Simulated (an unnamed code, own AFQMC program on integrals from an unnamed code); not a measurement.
# GaPNH (singlet): AFQMC on the coupled-cluster ladder, cc-pVDZ, part 2 of 2

unnamed code, Gaussian basis, and an in-house AFQMC program on its integrals; all values are calculated; cc-pVDZ, frozen cores. The steps go on from the part before.

## 13. Phaseless AFQMC, single-determinant trial on RHF

It reads the integrals that the CCSD(T) run on this determinant wrote.

On the command line:

```sh
afqmc ham --method phaseless --trial hf --walkers 120 --populations 1 --least-time 40 --time-step 0.005 --steps-per-block 20 --equilibration-blocks 112 --max-blocks 600 --target-error 0.00135 --factor-cut 1e-05 --seed 2000 --taylor-order 6
```

The log of the run:

```text
orbitals 44  electrons 7 7  factors 337 of 694
reference energy -2318.89437653 Eh
CCSD correlation -0.36816598 Eh in 15 cycles, weight of the determinant in the CISD state 0.8017
energy of the start -2318.894377 Eh
 block  time / (1/Eh)  mean weight  energy / Eh
     1     0.100  1.0023  -2318.963098
     2     0.200  1.0030  -2319.019602
     3     0.300  1.0001  -2319.064791
     4     0.400  1.0025  -2319.092311
     5     0.500  1.0017  -2319.100494
     6     0.600  1.0019  -2319.144296
     7     0.700  0.9993  -2319.160521
     8     0.800  1.0040  -2319.181511
     9     0.900  1.0022  -2319.186192
    10     1.000  0.9986  -2319.167359
    18     1.800  1.0035  -2319.261165
    35     3.500  0.9989  -2319.263710
    52     5.200  0.9983  -2319.278137
    69     6.900  1.0003  -2319.224089
    86     8.600  0.9983  -2319.306069
   103    10.300  0.9988  -2319.295110
   120    12.000  1.0030  -2319.273711
   137    13.700  1.0026  -2319.291947
   154    15.400  1.0012  -2319.249628
   171    17.100  1.0007  -2319.278084
   188    18.800  1.0001  -2319.247200
   205    20.500  0.9982  -2319.328566
   222    22.200  1.0003  -2319.272060
   239    23.900  1.0014  -2319.290037
   256    25.600  0.9989  -2319.233491
   273    27.300  1.0008  -2319.256149
   290    29.000  1.0022  -2319.236595
   307    30.700  1.0009  -2319.283295
   324    32.400  1.0004  -2319.275772
   341    34.100  1.0007  -2319.283521
   358    35.800  0.9974  -2319.292260
   375    37.500  1.0008  -2319.263487
   392    39.200  1.0008  -2319.274864
   409    40.900  1.0024  -2319.477993
   426    42.600  0.9977  -2319.351513
   443    44.300  1.0011  -2319.384649
   460    46.000  1.0002  -2319.266261
   477    47.700  1.0012  -2319.339048
   494    49.400  1.0006  -2319.241673
   511    51.100  1.0001  -2319.247367
   528    52.800  1.0014  -2319.337011
   545    54.500  1.0007  -2319.248480
   562    56.200  1.0017  -2319.275478
   579    57.900  1.0007  -2319.313042
   596    59.600  1.0016  -2319.327753
   613    61.300  0.9981  -2319.343704
   630    63.000  0.9968  -2319.244137
   647    64.700  0.9996  -2319.300578
   664    66.400  0.9989  -2319.265182
   681    68.100  0.9999  -2319.338810
   698    69.800  1.0026  -2319.305931
blocks merged  error / Eh  count
     1  0.001805  600
     2  0.002443  300
     4  0.003286  150
     8  0.004279  75
    16  0.005182  37
    32  0.006007  18
    64  0.007432  9
energy -2319.286721 +/- 0.006007 Eh
```

Hardware: 1 thread of Arm Neoverse V1, shared host.

Energy -63111.0068 ± 0.1635 eV. The run doesn't count as converged. Caveats: constraint bias not in the error; error above the target. The error still grows with block length (0.1410 to 0.2022 eV), so the bar may be too small.

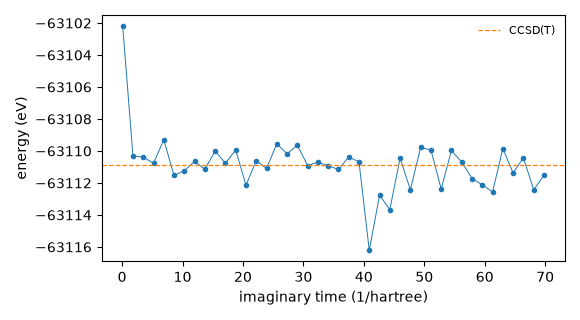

Block energies along the walk.

## 14. UHF

in.yaml reads:

```yaml
crystal:
  periodic: [false, false, false]
  atoms:
    - {symbol: Ga, position_ang: [0.000013, -0.353433, 2.046784]}
    - {symbol: P, position_ang: [-0.000005, -0.514710, -0.817362]}
    - {symbol: N, position_ang: [0.000032, -0.153890, -2.256686]}
    - {symbol: H, position_ang: [-0.000039, 1.022032, 1.027264]}
basis:
  gaussian: {orbitals: cc-pVDZ}
magnetization: {spin_polarized: true, initial_magnetization: 0}
hamiltonian: {xc: hf}
output: {orbitals: {seedname: orbitals}}
```

On the command line:

```sh
dft run in.yaml --threads 1 --pin off --events-out ev --progress --plain --max-ram 1843MiB
```

The log of the run, cut to the lines that bear on the results:

```text
Functional definition: HF
  name "HF"
  cite "Fock, Z. Phys. 61, 126 (1930) doi:10.1007/BF01340294"
  parent pbe
[...]
694 factors; integrals over basis functions are off by at most 1.0e-3 eV
[...]
mean field -63100.58696100 eV, -2318.9037997027 hartree, gradient 6.4e-6 eV, S^2 0.663988; 6 other end points of the search recorded, 0 dependent functions left out
reference -63100.58696100 eV, -2318.9037997027 hartree; 27, 27 occupied and 37, 37 virtual orbitals, 694 factors
Total energy: -63100.58696100 eV, -2318.9037997027 hartree
```

It took 7 s on 1 thread of Arm Neoverse V1, shared host; peak memory 0.32 GiB.

From the report: ⟨S²⟩ of the determinant 0.664 (pure singlet: 0.00). The determinant is far from a pure spin state, so its energy mixes those of several spin states (harmless only where they are near-degenerate, as at dissociation).

## 15. CCSD(T) on UHF

Changes to in.yaml since step 14:

```diff
@@ -10,3 +10,2 @@
 magnetization: {spin_polarized: true, initial_magnetization: 0}
-hamiltonian: {xc: hf}
-output: {orbitals: {seedname: orbitals}}
+correlation: {method: ccsd_t, electrons: outside_noble_gas, hamiltonian_folder: ham}
```

Same command.

The log of the run, cut to the lines that bear on the results:

```text
Functional definition: HF
  name "HF"
  cite "Fock, Z. Phys. 61, 126 (1930) doi:10.1007/BF01340294"
  parent pbe
[...]
694 factors; integrals over basis functions are off by at most 1.0e-3 eV
[...]
mean field -63100.58696100 eV, -2318.9037997027 hartree, gradient 2.5e-6 eV, S^2 0.663987; 13 other end points of the search recorded, 0 dependent functions left out
determinant -63100.58696100 eV, -2318.9037997027 hartree, with singles and doubles -63110.30247909 eV, -2319.2608384073 hartree
determinant -63098.52859648 eV, -2318.8281562020 hartree, with singles and doubles -63107.89261689 eV, -2319.1722776046 hartree
determinant -63098.51517061 eV, -2318.8276628103 hartree, with singles and doubles -63107.89298925 eV, -2319.1722912889 hartree
determinant -63100.33054348 eV, -2318.8943765328 hartree, with singles and doubles -63110.34931701 eV, -2319.2625596690 hartree
20 core orbitals not correlated: weight in the atoms' cores, before any rotation towards them, 0.999 or more for the frozen orbitals, at most 0.001 for the correlated occupied ones
reference -63100.58696100 eV, -2318.9037997027 hartree; 7, 7 occupied and 37, 37 virtual orbitals, 694 factors
second order -7.91247720 eV of doubles, -0.00000000 eV of singles
cycle   1  -9.71553157 eV  change   -1.3e-5 eV  update   6.2e-3
[...]
cycle  11  -9.73634483 eV  change   -1.1e-5 eV  update   4.8e-6
perturbative correction -0.46037766 eV, -0.0169185668 hartree
Total energy: -63110.78368348 eV, -2319.2785223424 hartree
```

Run time: 33 s. Hardware: 1 thread of Arm Neoverse V1, shared host; peak memory 0.32 GiB.

From the report: ⟨S²⟩ of the determinant 0.664 (pure singlet: 0.00); correlation -10.1967 eV; T1 0.086; largest double amplitude 0.12. The determinant is far from a pure spin state, so its energy mixes those of several spin states (harmless only where they are near-degenerate, as at dissociation).

This run also writes the integrals to the folder ham.

## 16. CCSDT(Q) on UHF

Changes to in.yaml since step 15:

```diff
@@ -10,2 +10,2 @@
 magnetization: {spin_polarized: true, initial_magnetization: 0}
-correlation: {method: ccsd_t, electrons: outside_noble_gas, hamiltonian_folder: ham}
+correlation: {method: ccsdt_q, electrons: outside_noble_gas}
```

Same command.

The log of the run, cut to the lines that bear on the results:

```text
Functional definition: HF
  name "HF"
  cite "Fock, Z. Phys. 61, 126 (1930) doi:10.1007/BF01340294"
  parent pbe
[...]
1250 factors; integrals over basis functions are off by at most 1.8e-7 eV
[...]
mean field -63100.58710126 eV, -2318.9038048573 hartree, gradient 2.5e-6 eV, S^2 0.663988; 13 other end points of the search recorded, 0 dependent functions left out
determinant -63100.58710126 eV, -2318.9038048573 hartree, with singles and doubles -63110.30261625 eV, -2319.2608434477 hartree
determinant -63098.52874342 eV, -2318.8281616017 hartree, with singles and doubles -63107.89275156 eV, -2319.1722825539 hartree
determinant -63098.51530748 eV, -2318.8276678401 hartree, with singles and doubles -63107.89312898 eV, -2319.1722964237 hartree
determinant -63100.33068297 eV, -2318.8943816588 hartree, with singles and doubles -63110.34945139 eV, -2319.2625646073 hartree
20 core orbitals not correlated: weight in the atoms' cores, before any rotation towards them, 0.999 or more for the frozen orbitals, at most 0.001 for the correlated occupied ones
reference -63100.58710126 eV, -2318.9038048573 hartree; 7, 7 occupied and 37, 37 virtual orbitals, 1250 factors
second order -7.91248997 eV of doubles, -0.00000000 eV of singles
cycle   1  -8.47460361 eV  change   -5.6e-1 eV  update   1.6e-1
[...]
cycle  20  -10.26957807 eV  change   -1.2e-7 eV  update   1.3e-6
perturbative correction -0.07794842 eV, -0.0028645516 hartree
Total energy: -63110.93462775 eV, -2319.2840694419 hartree
```

It took 3.8 min on 1 thread of Arm Neoverse V1, shared host; peak memory 0.82 GiB.

From the report: ⟨S²⟩ of the determinant 0.664 (pure singlet: 0.00); correlation -10.3475 eV; T1 0.093; largest double amplitude 0.13. The determinant is far from a pure spin state, so its energy mixes those of several spin states (harmless only where they are near-degenerate, as at dissociation).

## 17. Phaseless AFQMC, single-determinant trial on UHF

It reads the integrals that the CCSD(T) run on this determinant wrote.

On the command line:

```sh
afqmc ham --method phaseless --trial hf --walkers 120 --populations 1 --least-time 40 --time-step 0.005 --steps-per-block 20 --equilibration-blocks 112 --max-blocks 600 --target-error 0.00135 --factor-cut 1e-05 --start spin_pure --seed 2000 --taylor-order 6
```

The log of the run:

```text
orbitals 44  electrons 7 7  factors 337 of 694
reference energy -2318.90379970 Eh
CCSD correlation -0.35780363 Eh in 16 cycles, weight of the determinant in the CISD state 0.6570
energy of the start -2318.923722 Eh
 block  time / (1/Eh)  mean weight  energy / Eh
     1     0.100  1.0022  -2318.989437
     2     0.200  1.0029  -2319.043771
     3     0.300  1.0001  -2319.087495
     4     0.400  1.0025  -2319.114618
     5     0.500  1.0017  -2319.125520
     6     0.600  1.0018  -2319.163091
     7     0.700  0.9991  -2319.175867
     8     0.800  1.0037  -2319.192640
     9     0.900  1.0020  -2319.196273
    10     1.000  0.9986  -2319.179569
    18     1.800  1.0031  -2319.253468
    35     3.500  0.9986  -2319.256258
    52     5.200  0.9979  -2319.265004
    69     6.900  1.0006  -2319.289260
    86     8.600  0.9991  -2319.320749
   103    10.300  0.9988  -2319.281366
   120    12.000  1.0023  -2319.259011
   137    13.700  1.0025  -2319.295787
   154    15.400  1.0017  -2319.274219
   171    17.100  1.0009  -2319.282294
   188    18.800  0.9997  -2319.292194
   205    20.500  0.9972  -2319.299875
   222    22.200  1.0008  -2319.289716
   239    23.900  1.0007  -2319.275265
   256    25.600  0.9988  -2319.256877
   273    27.300  1.0011  -2319.306782
   290    29.000  1.0022  -2319.237038
   307    30.700  1.0008  -2319.273804
   324    32.400  1.0007  -2319.269969
   341    34.100  1.0004  -2319.340051
   358    35.800  0.9979  -2319.264854
   375    37.500  1.0020  -2319.282788
   392    39.200  1.0010  -2319.288102
   409    40.900  1.0025  -2319.452476
   426    42.600  0.9965  -2319.257366
   443    44.300  0.9992  -2319.272047
   460    46.000  1.0000  -2319.272317
   477    47.700  1.0019  -2319.353851
   494    49.400  1.0012  -2319.265087
   511    51.100  0.9997  -2319.257900
   528    52.800  1.0012  -2319.336688
   545    54.500  1.0012  -2319.253284
   562    56.200  1.0019  -2319.274133
   579    57.900  1.0000  -2319.279401
   596    59.600  1.0020  -2319.270172
   613    61.300  0.9980  -2319.317377
   630    63.000  1.0004  -2319.291763
   647    64.700  0.9989  -2319.285117
   664    66.400  0.9994  -2319.289362
   681    68.100  0.9994  -2319.298570
   698    69.800  1.0023  -2319.301649
blocks merged  error / Eh  count
     1  0.001333  600
     2  0.001795  300
     4  0.002400  150
     8  0.003158  75
    16  0.003470  37
    32  0.003708  18
    64  0.002761  9
energy -2319.289328 +/- 0.003708 Eh
```

Hardware: 1 thread of Arm Neoverse V1, shared host.

Energy -63111.0777 ± 0.1009 eV. Caveats: constraint bias not in the error; error above the target.

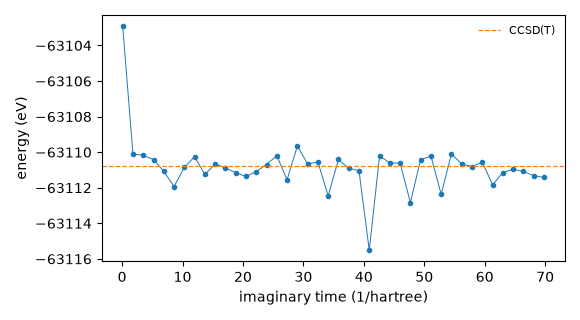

Block energies along the walk.

## 18. All levels side by side

On the RHF determinant, counted from CCSDT(Q) (a yardstick, not exact):

```tsv
level	energy (eV)	from CCSDT(Q) (kcal/mol)	statistical error (kcal/mol)
HF	-63100.3305	+244.58	
MP2	-63109.7983	+26.25	
CCSD	-63110.3489	+13.55	
CCSD(T)	-63110.8505	+1.99	
CCSDT(Q)	-63110.9366	0.00	
Phaseless AFQMC, CISD trial, step 0.005, 60 walkers	-63110.8975	+0.90	0.73
```

On the UHF determinant, counted from CCSDT(Q) (a yardstick, not exact):

```tsv
level	energy (eV)	from CCSDT(Q) (kcal/mol)	statistical error (kcal/mol)
HF	-63100.5870	+238.62	
MP2	-63108.4994	+56.16	
CCSD	-63110.3233	+14.10	
CCSD(T)	-63110.7837	+3.48	
CCSDT(Q)	-63110.9346	0.00	
Phaseless AFQMC, single-determinant trial, step 0.005, 120 walkers	-63111.0777	-3.30	2.33
```

The functionals' totals stand on their own zeros and serve differences with other points: PBE -63156.087 eV; r2SCAN -63167.808 eV; PBE0 -63157.514 eV; B3LYP -63171.766 eV; wB97M-V -63166.080 eV; B2PLYP -63153.758 eV.

## 19. Summary of results

The summary covers parts 1 to 2.

| quantity | value |
| --- | --- |
| CCSD(T) on RHF from CCSDT(Q) | +1.99 kcal/mol |
| Phaseless AFQMC, CISD trial on RHF from CCSDT(Q) | +0.90 ± 0.73 kcal/mol |
| CCSD(T) on UHF from CCSDT(Q) | +3.48 kcal/mol |
| Phaseless AFQMC, single-determinant trial on UHF from CCSDT(Q) | -3.30 ± 2.33 kcal/mol |

On RHF the phaseless walk with the CISD trial lies +0.90 kcal/mol from CCSDT(Q), within three error bars. Error bars are statistical and leave out the constraint, the time step and what remains of the start.
